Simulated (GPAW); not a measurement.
Consider Al4C3 (R-3m).

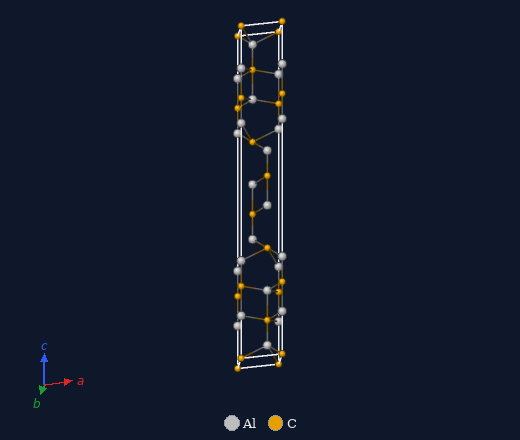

The structure (aluminium light grey, carbon orange). Bonds to atoms that aren't drawn are left out. Some periodic images of atoms are drawn too.

```cif
data_structure
_symmetry_space_group_name_H-M 'P 1'
_symmetry_Int_Tables_number 1
_cell_length_a 8.5456
_cell_length_b 8.5456
_cell_length_c 8.5456
_cell_angle_alpha 22.464
_cell_angle_beta 22.464
_cell_angle_gamma 22.464
_cell_volume 79.92
loop_
_atom_site_label
_atom_site_type_symbol
_atom_site_fract_x
_atom_site_fract_y
_atom_site_fract_z
_atom_site_occupancy
Al1 Al 0.70700 0.70700 0.70700 1
Al2 Al 0.29300 0.29300 0.29300 1
Al3 Al 0.87200 0.87200 0.87200 1
Al4 Al 0.12800 0.12800 0.12800 1
C5 C 0.00000 0.00000 0.00000 1
C6 C 0.78300 0.78300 0.78300 1
C7 C 0.21700 0.21700 0.21700 1
```

Absorber: atom 3, with 3 C at 1.94 Å and 1 C at 2.22 Å (distorted tetrahedral, site symmetry 3m). Method: GPAW, LDA, full core hole (charged cell), 28-atom cell with 6.7 Å between holes, 3×3×3 k points, dipole transitions, Gaussian full width 0.9 eV up to 4 eV, rising linearly to 3.5 eV at 25 eV.

The database entry behind the starting cell is an old determination (1934), so it need not match the best structure at ambient conditions.

What does the Al K edge look like?

Main maxima up to 24 eV above the zero (height): 1.7 eV (1.17), 6.2 eV (1.52), 9.2 eV (1.05) and 16.9 eV (1.36). A K edge sees empty p states on the absorber. The total-energy difference plus the lowest empty eigenvalue puts the zero at 1564.03 eV. One term is added: -13.88 eV, since the hole is spin-paired here and a spin-polarised one costs that much less in the free atom (computed apart). The photon energy is then 1550.15 eV. The tabulated edge of the element is 1559 eV. The functional and the charged cell's background leave an error in such absolute values: in the free atom LDA prices this hole 7.2 eV below PBE (computed apart), and PBE is itself good to a few eV.

The Al K spectrum (energy from the lowest empty level; intensity scaled to a mean of 1 over the first 20 eV; polarised curves are means over the symmetry-equivalent atoms):

```tsv
E (eV)	isotropic	ε ⊥ c	ε ∥ c
-2.0	0.00	0.00	0.00
-0.5	0.00	0.00	0.01
1.0	0.63	0.26	1.38
2.5	0.78	0.41	1.51
4.0	1.18	0.97	1.61
5.5	1.44	1.67	0.97
7.0	1.26	1.40	1.00
8.5	1.00	1.01	0.98
10.0	0.98	0.96	1.02
11.5	0.86	0.77	1.05
13.0	0.75	0.71	0.82
14.5	0.68	0.70	0.63
16.0	1.20	1.40	0.80
17.5	1.31	1.59	0.75
19.0	1.00	1.19	0.62
20.5	0.71	0.81	0.53
22.0	0.54	0.57	0.46
23.5	0.50	0.53	0.46
25.0	0.55	0.56	0.53
26.5	0.57	0.58	0.54
```

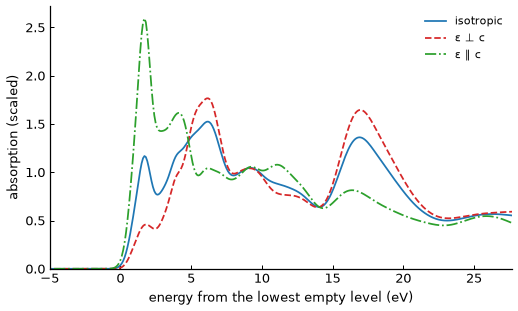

The Al K edge.

The crystal has 2 inequivalent Al sites and not all are shown here, while a measurement adds them all. The mesh is coarse (0.37 Å⁻¹ between points), so small maxima may be mesh ripples. Lifetime broadening is put in by hand, and intensities beyond about 20 eV depend on it and on the partial waves; weight that the partial waves miss at high energy is lost. The structure is a published determination, not relaxed.

What the underlying runs cost (GPAW, LDA, Al4C3, cutoff 430 eV), all on 4 MPI ranks of Arm Neoverse V2, shared host:

| run | atoms | k-mesh | spectrum's k-mesh | empty bands | core hole | wall time |
| --- | --- | --- | --- | --- | --- | --- |
| SCF | 7 | 9×9×9 | – | – | – | 2.3 min |
| core-level spectrum | 28 | 3×3×3 | 3×3×3 | 192 | FCH | 4.2 min |

[Banner, clock and machine lines of the logs are left out without a mark of their own.]

[Logs are printed without paths, hosts, clocks, repeated set-up lines and the standing remarks that a program may print on its own settings, such as how far it seeks lower states.]

[Hosts, paths, dates, database ids (printed as entryN), source tags and the programs' standing remarks are cut or masked in the printed files.]

[Lists of maxima count a maximum above −3 eV only where it reaches 4 % of the highest in the window and stands out from its surroundings by 2 % of it (1.5 % where it reaches 55 %); shoulders and weaker maxima are passed over, and of the rest the first, up to two pre-edge ones and the few strongest are named.]
